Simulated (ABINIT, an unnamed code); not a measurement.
# CdSe (F-43m): changed settings of a GW run in ABINIT

Aim: change inputs of a GW run on CdSe (F-43m) and see what moves.

Main program and level: ABINIT 10.8.3; PBE and many-body steps on it, plane waves.

## (1) Set-up

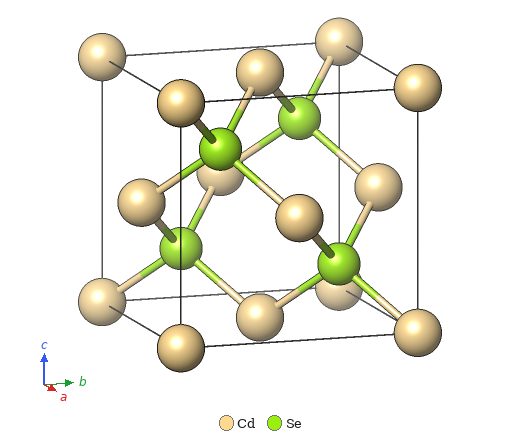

The cell as given, slightly off an axis (cadmium orange, selenium green). This picture shows the conventional cell, with its axes. Bonds to atoms that aren't drawn are left out. Some periodic images of atoms are drawn too.

Structure file:

```cif
data_structure
_symmetry_space_group_name_H-M 'F-43m'
_symmetry_Int_Tables_number 216
_cell_length_a 6.1405
_cell_length_b 6.1405
_cell_length_c 6.1405
_cell_angle_alpha 90.000
_cell_angle_beta 90.000
_cell_angle_gamma 90.000
_cell_volume 231.54
loop_
_atom_site_label
_atom_site_type_symbol
_atom_site_symmetry_multiplicity
_atom_site_Wyckoff_symbol
_atom_site_fract_x
_atom_site_fract_y
_atom_site_fract_z
_atom_site_occupancy
Cd1 Cd 4 a 0.00000 0.00000 0.00000 1
Se1 Se 4 c 0.25000 0.25000 0.25000 1
```

The cell and positions are those that the Materials Project relaxed with its own functionals (PBE, PBE+U or r2SCAN), kept fixed.

## (2) Screening, 4×4×4 mesh, 232 bands, screening to 247.6 eV

This step: ABINIT 10.8.3; RPA screening on PBE, plane waves, norm-conserving pseudopotentials.

The RPA dielectric matrix is built and inverted for each q.

Contents of run.abi:

```
acell 3*1.0 Angstrom
rprim 
  -0.000000000000 3.070271198600 3.070271198600
  3.070271198600 -0.000000000000 3.070271198600
  3.070271198600 3.070271198600 0.000000000000
ntypat 2
znucl 48 34
natom 2
typat 1 2
xred 
  0.000000000000 0.000000000000 0.000000000000
  0.750000000000 0.750000000000 0.750000000000
pp_dirpath "pseudos"
pseudos "Cd.upf, Se.upf"
ecut 48
ngkpt 4 4 4
nshiftk 1
shiftk 0 0 0
kptopt 1
chksymbreak 0
istwfk *1
occopt 1
irdwfk 1
optdriver 3
nband 232
ecuteps 9.1
inclvkb 2
awtr 1
symchi 1
indata_prefix "in"
outdata_prefix "out"
tmpdata_prefix "tmp"
```

Started as:

```
> OMP_NUM_THREADS=1 mpirun -n 8 abinit run.abi > log
```

Log:

```text
.Version 10.8.3 of ABINIT. v10.8.2 released Aug 2026.

 Symmetries : space group F-4 3 m (#216); Bravais cF (face-center cubic)
[... echo of the input left out ...]
== DATASET  1 ==================================================================
-   mpi_nproc: 8, omp_nthreads: 1 (-1 if OMP is not activated)

--- !DatasetInfo
iteration_state: {dtset: 1, }
dimensions: {natom: 2, nkpt: 8, mband: 232, nsppol: 1, nspinor: 1, nspden: 1, mpw: 6230, }
cutoff_energies: {ecut:  48.0, pawecutdg:  -1.0, }
electrons: {nelect:   4.40000000E+01, charge:   0.00000000E+00, occopt:   1.00000000E+00, tsmear:   1.00000000E-02, }

 SCREENING: Calculation of the susceptibility and dielectric matrices

 Based on a program developped by R.W. Godby, V. Olevano, G. Onida, and L. Reining.
 Incorporated in ABINIT by V. Olevano, G.-M. Rignanese, and M. Torrent.
.Using double precision arithmetic ; gwpc =  8

[... cell and pseudopotentials left out ...]
--------------------------------------------------------------------------------

 ==== K-mesh for the wavefunctions ====
 Number of points in the irreducible wedge :     8
[... list of points left out ...]
 Together with 24 symmetry operations and time-reversal symmetry
 yields    64 points in the full Brillouin Zone.

 ==== Q-mesh for the screening function ====
 Number of points in the irreducible wedge :     8
[... list of points left out ...]
 Together with 24 symmetry operations and time-reversal symmetry
 yields    64 points in the full Brillouin Zone.

 setmesh: FFT mesh size selected  =    40x   40x   40
          total number of points  =        64000

 vcoul_init : cutoff-mode = AUXILIARY_FUNCTION
 q-points for optical limit:   1
     1)      0.000010    0.000020    0.000030

- screening: taking advantage of time-reversal symmetry
- Maximum band index for partially occupied states nbvw = 22
- Remaining bands to be divided among processors   nbcw = 210
- Number of bands treated by each node ~26

 Number of electrons calculated from density =   44.0000; Expected =   44.0000
 average of density, n =  0.112641
 r_s =    1.2845
 omega_plasma =   32.3745 [eV]

 calculating chi0 at frequencies [eV] :
  1    0.000000E+00    0.000000E+00
  2    0.000000E+00    3.237453E+01

--------------------------------------------------------------------------------
  q-point number  1        q = ( 0.000000, 0.000000, 0.000000) [r.l.u.]
--------------------------------------------------------------------------------
[... chi0 elements left out ...]
 For q-point:  0.000010 0.000020 0.000030
  dielectric constant =  50.8509
  dielectric constant without local fields =  52.6798

  Average fulfillment of the sum rule on Im[epsilon] for q-point    1 :     61.82  [%]
[... wings left out ...]
  q-point number  2        q = ( 0.250000, 0.000000, 0.000000) [r.l.u.]
--------------------------------------------------------------------------------
[... chi0 elements left out ...]
  Average fulfillment of the sum rule on Im[epsilon] for q-point    2 :     68.97  [%]

 [... 6 further q-points ...]
```

It took 83 s on 8 MPI ranks of AMD EPYC 9B45 (Zen 5), shared host; peak memory 4.3 GiB.

Numbers from this step:

```
ε∞ with local fields, on this mesh, along the program's q direction : 50.85
the same without local fields                                       : 52.68
plasma frequency                                                    : 32.37 eV
plane waves in the screening matrix                                 : 531
```

Local fields lower ε∞ by 3 %.

## (3) Base

The self-energy is evaluated for the states that the input lists, and the levels follow from it, in one-shot runs by the linearised quasiparticle equation.

This step: G0W0 on PBE, plane waves, norm-conserving pseudopotentials.

run.abi: that of step 2 with these lines changed.

```diff
@@ -23,8 +23,15 @@
 irdwfk 1
-optdriver 3
+optdriver 4
 nband 232
+gwcalctyp 0
+ecutsigx 48
+symsigma 1
+nkptgw 1
+kptgw 
+  0.0000000000 0.0000000000 0.0000000000
+bdgw 
+  20 26
 ecuteps 9.1
-inclvkb 2
-awtr 1
-symchi 1
+irdscr 1
+ppmodel 1
 indata_prefix "in"
```

Log:

```text
.Version 10.8.3 of ABINIT. v10.8.2 released Aug 2026.

 Symmetries : space group F-4 3 m (#216); Bravais cF (face-center cubic)
[... echo of the input left out ...]
== DATASET  1 ==================================================================
-   mpi_nproc: 8, omp_nthreads: 1 (-1 if OMP is not activated)

--- !DatasetInfo
iteration_state: {dtset: 1, }
dimensions: {natom: 2, nkpt: 8, mband: 232, nsppol: 1, nspinor: 1, nspden: 1, mpw: 6230, }
cutoff_energies: {ecut:  48.0, pawecutdg:  -1.0, }
electrons: {nelect:   4.40000000E+01, charge:   0.00000000E+00, occopt:   1.00000000E+00, tsmear:   1.00000000E-02, }

 SIGMA: Calculation of the GW corrections

 Based on a program developped by R.W. Godby, V. Olevano, G. Onida, and L. Reining.
 Incorporated in ABINIT by V. Olevano, G.-M. Rignanese, and M. Torrent.
.Using double precision arithmetic ; gwpc =  8

[... cell and pseudopotentials left out ...]
--------------------------------------------------------------------------------

 ==== K-mesh for the wavefunctions ====
 Number of points in the irreducible wedge :     8
[... list of points left out ...]
 Together with 24 symmetry operations and time-reversal symmetry
 yields    64 points in the full Brillouin Zone.

 ==== Q-mesh for screening function ====
 Number of points in the irreducible wedge :     8
[... list of points left out ...]
 Together with 24 symmetry operations and time-reversal symmetry
 yields    64 points in the full Brillouin Zone.

 vcoul_init : cutoff-mode = AUXILIARY_FUNCTION
 q-points for optical limit:   1
     1)      0.000010    0.000020    0.000030
 setmesh: FFT mesh size selected  =    54x   54x   54
          total number of points  =       157464

 Number of electrons calculated from density =   44.0000; Expected =   44.0000
 average of density, n =  0.112641
 r_s =    1.2845
 omega_plasma =   32.3745 [eV]

 === KS Band Gaps ===
  >>>> For spin  1
   Minimum direct gap =   0.5472 [eV], located at k-point      :   0.0000  0.0000  0.0000
   Fundamental gap    =   0.5472 [eV], Top of valence bands at :   0.0000  0.0000  0.0000
                                       Bottom of conduction at :   0.0000  0.0000  0.0000
 SIGMA fundamental parameters:
 PLASMON POLE MODEL  1
 number of plane-waves for SigmaX                 6183
 number of plane-waves for SigmaC and W            531
 number of plane-waves for wavefunctions          6183
 number of bands                                   232
 number of independent spin polarizations            1
 number of spinorial components                      1
 number of k-points in IBZ                           8
 number of q-points in IBZ                           8
 number of symmetry operations                      24
 number of k-points in BZ                           64
 number of q-points in BZ                           64
 number of frequencies for dSigma/dE                 9
 frequency step for dSigma/dE [eV]                0.25
 number of omega for Sigma on real axis              0
 max omega for Sigma on real axis  [eV]           0.00
 zcut for avoiding poles [eV]                     0.10

 EPSILON^-1 parameters (SCR file):
 dimension of the eps^-1 matrix on file            531
 dimension of the eps^-1 matrix used               531
 number of plane-waves for wavefunctions          6183
 number of bands                                   232
 number of q-points in IBZ                           8
 number of frequencies                               2
 number of real frequencies                          1
 number of imag frequencies                          1

 matrix elements of self-energy operator (all in [eV])

 Perturbative Calculation

--- !SelfEnergy_ee
iteration_state: {dtset: 1, }
kpoint     : [   0.000,    0.000,    0.000, ]
spin       : 1
KS_gap     :    0.547
QP_gap     :    1.185
Delta_QP_KS:    0.638
data: !SigmaeeData |
     Band     E0 <VxcDFT>   SigX SigC(E0)      Z dSigC/dE  Sig(E)    E-E0       E
       20   4.535 -15.808 -18.346   1.699   0.791  -0.264 -16.472  -0.664   3.872
       21   4.535 -15.808 -18.346   1.699   0.791  -0.264 -16.472  -0.664   3.872
       22   4.535 -15.808 -18.346   1.699   0.791  -0.264 -16.472  -0.664   3.872
       23   5.083 -11.609  -8.001  -3.639   0.814  -0.229 -11.635  -0.026   5.057
       24  10.480 -10.303  -5.713  -4.420   0.810  -0.234 -10.166   0.138  10.618
       25  10.480 -10.303  -5.713  -4.420   0.810  -0.234 -10.166   0.138  10.618
       26  10.480 -10.303  -5.713  -4.420   0.810  -0.234 -10.166   0.138  10.618

== END DATASET(S) ==============================================================
================================================================================

 -outvars: echo values of variables after computation  --------
           etotal      0.0000000000E+00
            nband         232
             nkpt           8
          spgroup         216
 [... the other variables as echoed above ...]

 Calculation completed.
```

Elapsed: 16 s, on 8 MPI ranks; peak memory 4 GiB.

Numbers from this step:

```
G0W0 gap on the points computed              : 1.185 eV
starting gap on the mesh                     : 0.5472 eV
k of the valence top                         : 0, 0, 0
k of the conduction bottom                   : 0, 0, 0
Z at the valence top                         : 0.791
Z at the conduction bottom                   : 0.814
least direct G0W0 gap on the computed points : 1.185 eV
```

The gap on the mesh goes from 0.55 eV to 1.19 eV, a correction of +0.64 eV.

## (4) A keyword of another program

run.abi: that of step 3 with these lines changed.

```diff
@@ -36,2 +36,3 @@
 ppmodel 1
+nomega 100
 indata_prefix "in"
```

Log:

```text
.Version 10.8.3 of ABINIT. v10.8.2 released Aug 2026.

 Symmetries : space group F-4 3 m (#216); Bravais cF (face-center cubic)
================================================================================
 Values of the parameters that define the memory need of the present run
     intxc =       0    ionmov =       0      iscf =       7    lmnmax =       6
     lnmax =       6     mgfft =      54  mpssoang =       3    mqgrid =    3001
     natom =       2  nloc_mem =       1    nspden =       1   nspinor =       1
    nsppol =       1      nsym =      24    n1xccc =    2501    ntypat =       2
    occopt =       1   xclevel =       2
-    mband =         232        mffmem =           1         mkmem =           1
       mpw =        6230          nfft =      157464          nkpt =           8
================================================================================
  Rough estimation (10% accuracy) of disk space for files :
================================================================================

--------------------------------------------------------------------------------
------------- Echo of variables that govern the present computation ------------
--------------------------------------------------------------------------------
 -outvars: echo values of preprocessed input variables --------
            acell      1.8897261259E+00  1.8897261259E+00  1.8897261259E+00 Bohr

             bdgw          20      26
      chksymbreak           0
             ecut      4.80000000E+01 Hartree
          ecuteps      9.10000000E+00 Hartree
         ecutsigx      4.80000000E+01 Hartree
          ecutwfn      4.80000000E+01 Hartree
-          fftalg         312
           irdscr           1
           irdwfk           1

              ixc     -101130
[...]
npwsigx        6183
           npwwfn        6183
             nsym          24
           ntypat           2
              occ      2.000000  2.000000  2.000000  2.000000  2.000000  2.000000
                       2.000000  2.000000  2.000000  2.000000  2.000000  2.000000
                       2.000000  2.000000  2.000000  2.000000  2.000000  2.000000
                       2.000000  2.000000  2.000000  2.000000  0.000000  0.000000
[...]
0.000000  0.000000  0.000000  0.000000  0.000000  0.000000
   [... 28 further rows ...]
                       0.000000  0.000000  0.000000  0.000000  0.000000  0.000000
                       0.000000  0.000000  0.000000  0.000000
        optdriver           4
            rprim     -0.0000000000E+00  3.0702711986E+00  3.0702711986E+00
[...]
3.0702711986E+00  3.0702711986E+00  0.0000000000E+00
          spgroup         216

             xred      0.0000000000E+00  0.0000000000E+00  0.0000000000E+00
                       7.5000000000E-01  7.5000000000E-01  7.5000000000E-01
            znucl       48.00000   34.00000

================================================================================

 chkinp: Checking input parameters for consistency.

--- !ERROR
message: |
    Found token: `NOMEGA` in the input file.
    This name is not one of the registered input variable names (see
    Action: check your input file. Perhaps you mistyped the input variable,
    or specified "img", although this was not permitted for this input variable.

--- !ERROR
message: |
    Found token: `NOMEGA` in the input file.
    This name is not one of the registered input variable names (see
    Action: check your input file. Perhaps you mistyped the input variable,
    or specified "img", although this was not permitted for this input variable.

--- from the log ---
Found token: `NOMEGA` in the input file.
    This name is not one of the registered input variable names (see
    Action: check your input file. Perhaps you mistyped the input variable,
    or specified "img", although this was not permitted for this input variable.
```

Wall time 0.7 s (8 MPI ranks); peak memory 0.05 GiB.

The run stopped with an error after 0.7 s.

The program's words: Found token: `NOMEGA` in the input file. This name is not one of the registered input variable names (see Action: check your input file. Perhaps you mistyped the input variable, or specified "img", although this was not permitted for this input variable.

The fault put into this input: a keyword of another program.

## (5) The runs together

Times are wall times on 8 MPI ranks of AMD EPYC 9B45 (Zen 5), shared host, good to a factor of about two. A run's time includes the screening step that it read.

```
 run   mesh  bands  screening cutoff (eV)  DFT gap (eV)  gap on the mesh (eV)  direct (eV)  ε∞ used   time
base  4×4×4    232                  247.6         0.547                 1.185        1.185    50.85  100 s
```

## (6) Results

| Item | Value |
| --- | --- |
| base | 1.185 eV |
| known limits | not at the basis limit; mesh may overstate the screening; no spin-orbit coupling; coarse k mesh |

In words: Bands and cutoff are finite, so the gap is not at the basis limit. The miss can reach some tenths of an eV and take either sign; the mesh is an error of its own. In the G0W0 run levels were corrected at 1 k point alone, so a gap called «on the mesh» is the least over those, and an edge elsewhere would be missed. The 4×4×4 mesh is coarse for this cell, which bears on the long-range parts of exchange and screening. The RPA ε∞ on this mesh reaches over 25; with a narrow direct gap a coarse mesh can overstate it, and the correction is then too small. The many-body steps are scalar-relativistic: spin-orbit coupling is not in them.

[Paths, hosts, dates, memory and timing lines, banners, echoed tables and standing remarks are left out of the program output.]

[Logs are printed without paths, hosts, clocks, repeated set-up lines and the standing remarks that a program may print on its own settings, such as how far it seeks lower states.]

[Runs of the session that timed out or met a known fault of the program may be left out.]

[Hosts, paths, dates, database ids (printed as entryN), source tags and the programs' standing remarks are cut or masked in the printed files.]

[G0W0 gaps are taken among the corrected bands and points alone; a level outside them can change the order at an edge.]

[Where the unnamed code stands beside ABINIT at settings called matched, ABINIT's density can come from a denser mesh and the files from another edition; pairs whose starting gaps differed by over 0.03 eV were left out, so agreement reads better than it is.]
